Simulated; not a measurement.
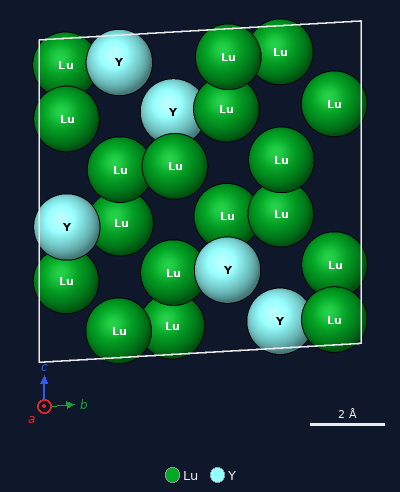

Figure 1. The structure (spheres-only view of the cell of the calculation, along the a axis). An atom can appear more than once, as a periodic image.

## Single-point calculation of Y5Lu18 (part 1 of 2)

System: Y5Lu18 (defect cell, 23 atoms in the cell).
Method: DFT, PBEsol, plane waves, PAW, no spin polarisation.

The structure derives from a Materials Project entry.

Log:
```
Engine: dft, x86_64-unknown-linux-gnu
Pseudopotentials: kind: paw
Pseudopotential: Lu, paw, valence charge 25, recommended cutoff 420 eV (normal), Lu.paw
Pseudopotential: Y, paw, valence charge 11, recommended cutoff 420 eV (normal), Y.paw
Functional definition: PBEsol
  exchange = pbesol_x
  correlation = pbesol_c
Crystal: 23 atoms, lattice volume = 682.498 Å³
Basis set: ecut = 420 eV, 13297 PW (Γ), exchange–correlation on 120×120×120 points (8 copies of the dense FFT grid, shifted against one another)
Bands: 303, of which v1, the nominal top of the filled ones, is band 253 counted from 1 (252 counted from 0)
Symmetry: 6 space group operations
Space group: R32 (ITA 155), of the structure as read, at distance tolerance 8.8e-5 Å
k-points: 6 of 27 (time reversal used)
Non-local potential: Lu, projectors of the file, l = 0: 3, l = 1: 2, l = 2: 2, l = 3: 3
Non-local potential: Y, projectors of the file, l = 0: 3, l = 1: 2, l = 2: 2, l = 3: 1
PAW form: soft (Blöchl's): semilocal exchange-correlation on the pseudo side does not see the compensation charge
PAW frozen core: Lu, regenerated for the run's functional, and the local potential with it (the file was generated under x = pbe(κ = 0.804, μ = 0.2195149727645171), c = pbe(β = 0.06672455060314922))
PAW frozen core: Y, regenerated for the run's functional, and the local potential with it (the file was generated under x = pbe(κ = 0.804, μ = 0.2195149727645171), c = pbe(β = 0.06672455060314922))
PAW one-centre angular grid: Lu, 590 points (default); XC on 64 Gauss nodes
PAW one-centre angular grid: Y, 590 points (default); XC on 64 Gauss nodes
Initial density: superposition of atomic densities (chi_scale 0, normalization cell)
Initial wavefunctions: pseudopotential atomic-orbital guess
Functional: x = pbesol(κ = 0.804, μ = 0.12345679012345678), c = pbesol(β = 0.046)
SCF iter   1: F=—  HF=-281983.001850 eV  |F-HF|=—  |Δ(HF+E_count)|=         —  Δρ=2.33e-2  dr2=1.92e1  ethr=3.10e-3  ⟨swp⟩=6.8  Hψ=6992  notcnv=0
preconditioner: auto → LDOS  [metal: Δε(μ)=0.015 eV  Ē_g=11.794 eV  σ=0.050 eV  W_gap=0.17  n_scr=202 (ndim 8)  ℏωp=30.5 eV  f_vac=0.015  D(μ)=35.31/eV (n_scr^D=334)  β→1.0]
SCF iter   2: F=—  HF=-281980.831970 eV  |F-HF|=—  |Δ(HF+E_count)|=    2.17e0  Δρ=1.86e-2  dr2=4.20e0  ethr=3.10e-3  ⟨swp⟩=4.0  Hψ=3781  notcnv=0  defer=231
SCF iter   3: F=—  HF=-281980.621933 eV  |F-HF|=—  |Δ(HF+E_count)|=   2.10e-1  Δρ=1.08e-2  dr2=1.36e0  ethr=8.33e-4  ⟨swp⟩=4.8  Hψ=5381  notcnv=0  defer=224
SCF iter   4: F=—  HF=-281980.015696 eV  |F-HF|=—  |Δ(HF+E_count)|=   6.06e-1  Δρ=4.11e-3  dr2=3.72e-1  ethr=2.69e-4  ⟨swp⟩=3.0  Hψ=3953  notcnv=0  defer=227
SCF iter   5: F=—  HF=-281979.980842 eV  |F-HF|=—  |Δ(HF+E_count)|=   3.49e-2  Δρ=1.65e-3  dr2=3.03e-2  ethr=7.37e-5  ⟨swp⟩=3.5  Hψ=3111  notcnv=0  defer=227
SCF iter   6: F=—  HF=-281979.973219 eV  |F-HF|=—  |Δ(HF+E_count)|=   7.62e-3  Δρ=7.02e-4  dr2=6.19e-3  ethr=6.00e-6  ⟨swp⟩=2.2  Hψ=3116  notcnv=0  defer=227
SCF iter   7: F=—  HF=-281979.973996 eV  |F-HF|=—  |Δ(HF+E_count)|=   7.77e-4  Δρ=4.88e-4  dr2=1.64e-3  ethr=1.23e-6  ⟨swp⟩=2.2  Hψ=3369  notcnv=0  defer=227
SCF iter   8: F=—  HF=-281979.972645 eV  |F-HF|=—  |Δ(HF+E_count)|=   1.35e-3  Δρ=1.42e-4  dr2=2.24e-4  ethr=3.24e-7  ⟨swp⟩=3.3  Hψ=4687  notcnv=0  defer=224
SCF iter   9: F=—  HF=-281979.972587 eV  |F-HF|=—  |Δ(HF+E_count)|=   5.79e-5  Δρ=5.83e-5  dr2=3.61e-5  ethr=4.44e-8  ⟨swp⟩=2.0  Hψ=3006  notcnv=0  defer=224
SCF iter  10: F=—  HF=-281979.971751 eV  |F-HF|=—  |Δ(HF+E_count)|=   8.35e-4  Δρ=2.01e-5  dr2=3.24e-6  ethr=7.15e-9  ⟨swp⟩=2.0  Hψ=2934  notcnv=0  defer=224
SCF iter  11: F=—  HF=-281979.971751 eV  |F-HF|=—  |Δ(HF+E_count)|=   4.87e-7  Δρ=9.16e-6  dr2=6.38e-7  ethr=6.42e-10  ⟨swp⟩=3.0  Hψ=4225  notcnv=0  defer=224
SCF iter  12: F=—  HF=-281979.971751 eV  |F-HF|=—  |Δ(HF+E_count)|=   2.18e-8  Δρ=5.87e-6  dr2=3.08e-7  ethr=1.26e-10  ⟨swp⟩=3.0  Hψ=3800  notcnv=0  defer=224
SCF iter  13: F=-281979.971751 eV  HF=-281979.971751 eV  |F-HF|=1.41e-8  |Δ(HF+E_count)|=   1.58e-7  Δρ=1.90e-6  dr2=2.91e-8  ethr=1.98e-11  ⟨swp⟩=14.3  Hψ=14602  notcnv=0
SCF 1 converged in 13 iterations: F = -281979.971751 eV  dr2 = 2.91e-8
  greatest PAW one-centre occupation: 0.998 electrons in one spin orbital (limit 2), on the Lu atom at site 15 (counted from 0), in its partial waves of l = 0
```

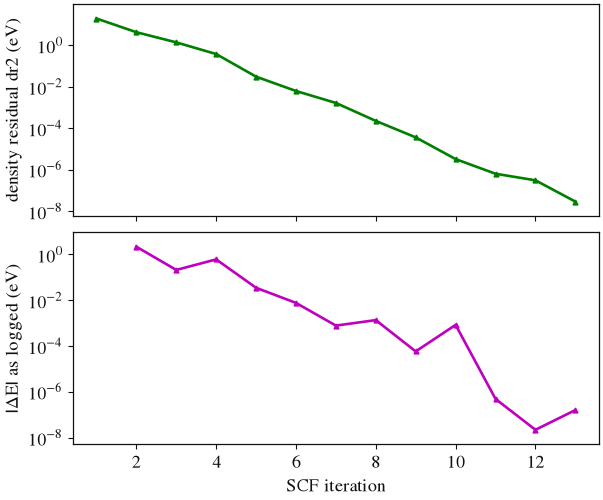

Figure 2. Convergence of the self-consistent field: density residual dr2 and size of the energy change against the SCF iteration. The residual falls at every step.

```
SCF converged after 13 iterations
Free energy (F): -281979.971751 eV
Harris-Foulkes:  -281979.971751 eV  (|F-HF|=1.41e-8)
Internal energy: -281979.923110 eV  (E = F + TS)
E sigma→0 (E₀):  -281979.947430 eV
Entropy (-TS):   -0.048641 eV (-2.115 meV/atom)
Fermi energy:    12.613564 eV
--- Per-component energies (eV) ---
  E_band       = -979.950675
  E_kinetic    = 9059.578194
  E_local      = -131765.502529  (includes V_loc(G=0)·N_el)
  E_nonlocal   = 10751.628005
  E_hartree    = 55294.897373
  E_xc         = -4744.584013
  E_vxc        = -5611.813028  (∫ρ·V_xc dr)
  E_paw        = -144473.384371  (= ΣΔE_a)
  E_vpaw       = 5996.335559  (= ΣTr[D̂ρ^β])
  E_aug_tail   = 0.000607  (compensation charges beyond the density's cutoff)
  E_ewald      = -76124.759258
  E_core_change = 22.202881  (= ΣΔE_core)
  E_smearing   = -0.048641  (= −TS)
  E_closure    = 0.000000  (closes the sum)
  Σ components = -281979.971751   (vs F -281979.971751, Δ=0.00e0)
--- Forces (eV/Å), atoms counted from 1 ---
  atom   1  Lu     0.00340622    -0.00132045     0.00330482
  atom   2  Lu    -0.00340622    -0.00132045    -0.00330482
  atom   3  Lu     0.00000000    -0.00404801    -0.00000000
  atom   4  Lu    -0.00055956     0.00361010     0.00330482
  atom   5  Lu     0.00284665    -0.00228965    -0.00330482
  atom   6  Lu     0.00350568     0.00202401    -0.00000000
  atom   7  Lu    -0.00284665    -0.00228965     0.00330482
  atom   8  Lu     0.00055956     0.00361010    -0.00330482
  atom   9  Lu    -0.00350568     0.00202401     0.00000000
  atom  10  Lu     0.00030861     0.00292668     0.00021090
  atom  11  Lu    -0.00000000     0.00315821     0.00000000
  atom  12  Lu    -0.00030861     0.00292668    -0.00021090
  atom  13  Lu    -0.00238028    -0.00173060    -0.00021090
  atom  14  Lu    -0.00268888    -0.00119608     0.00021090
  atom  15  Lu    -0.00273509    -0.00157910     0.00000000
  atom  16  Lu     0.00273509    -0.00157910    -0.00000000
  atom  17  Lu     0.00268888    -0.00119608    -0.00021090
  atom  18  Lu     0.00238028    -0.00173060     0.00021090
  atom  19  Y     -0.00000000     0.00000000     0.00303347
  atom  20  Y     -0.00000000     0.00000000    -0.00303347
  atom  21  Y      0.00000000    -0.00038533     0.00000000
  atom  22  Y      0.00033370     0.00019266     0.00000000
  atom  23  Y     -0.00033370     0.00019266     0.00000000
  max |Σ_I F_I| component: 1.23e-17 eV/Å
--- Band table (eV; the first three rows and the last of 6) ---
  k-point 0: bands = ["-43.5809", "-43.5720", "-43.5720", "-43.5716", "-43.5656", "-43.5656", "-43.5535", "-43.5535", "-43.5514", "-43.5477", ... 93 levels left out ..., "7.6242", "7.6251", "7.6270", "7.6270", "7.6276", "7.6276", "7.6288", "7.6298", "7.6313", "7.6313", "7.6335", "7.6335", "7.6374", "7.6374", "7.6381", "7.6393", "7.6393", "7.6395", "7.6416", "7.6416", "7.6431", "7.6431", "7.6432", "7.6447", "7.6471", "7.6489", "7.6489", "7.6489", "7.6526",
      "7.6526", "7.6551", "7.6551", "7.6559", "7.6560", "7.6568", "7.6568", "7.6578", "7.6578", "7.6581", "7.6607", "7.6607", "7.6621", "7.6621", "7.6646", "7.6652", "7.6652", "7.6662", "7.6673", "7.6673", "7.6682", "7.6682", "7.6683", "7.6695", "7.6702", "7.6702", "7.6712", "7.6727", "7.6727", "7.6739", "7.6763", "7.6763", "7.6768", "7.6768", "7.6778", "7.6820", "7.6835", "7.6835", "7.6856", "7.6856",
      "7.6882", "7.6883", "7.6883", "7.6904", "7.6936", "7.7410", "7.7412", "7.7434", "7.7434", "7.7469", "7.7469", "7.7485", "7.7493", "7.7495", "7.7495", "7.7542", "7.7565", "7.7565", "7.7612", "7.7612", "7.7644", "7.7652", "7.7652", "7.7676", "7.7676", "7.7726", "7.8235", "7.8235", "7.8241", "7.8241", "7.8262", "7.8265", "7.8277", "7.8277", "7.8308", "7.8310", "7.8310", "7.8337", "7.8361", "7.8361",
      "7.8366", "7.8428", "7.8428", "7.8443", "7.8443", "7.8454", "7.8478", "9.0496", "9.0496", "9.3789", "9.3800", "9.3800", "9.5714", "10.2269", "10.2870", "10.2870", "10.6678", "10.6678", "10.9315", "10.9648", "10.9953", "10.9953", "11.1901", "11.2772", "11.2772", "11.4589", "11.7861", "11.7898", "11.7898", "11.9620", "12.0267", "12.0267", "12.1293", "12.1885", "12.1885", "12.2292", "12.2292", "12.4048", "12.4639", "12.4639",
      "12.5347", "12.6097", "12.6097", "12.6317", "12.6317", "12.8644", "13.0059", "13.0436", "13.0436", "13.0594", "13.2067", "13.2067", "13.2726", "13.3361", "13.5686", "13.5686", "13.6730", "13.9546", "13.9546", "14.0271", "14.0271", "14.0462", "14.1892", "14.2809", "14.2809", "14.3066", "14.3066", "14.3550", "14.4179", "14.4456", "14.4456", "14.5978", "14.6518", "14.6954", "14.6954", "14.8931", "14.8931", "15.0105", "15.0395", "15.0395",
      "15.0398", "15.1001", "15.2089", "15.2089", "15.4045", "15.4045", "15.5750", "15.5750", "15.7294", "15.7516", "15.7516"]
```

Cost: the run behind this (23 atoms in its input) needed 23 s (wall time) on 8 threads of Intel Xeon 6975P-C (Granite Rapids), with a peak memory of 5.4 GiB. The command was `dft run input.yaml --threads 8 --pin off --max-ram 14336MiB --backend cpu --events-out ev --progress --plain --runs-dir out`. The host was shared, so the time is rough. The program was a development build.
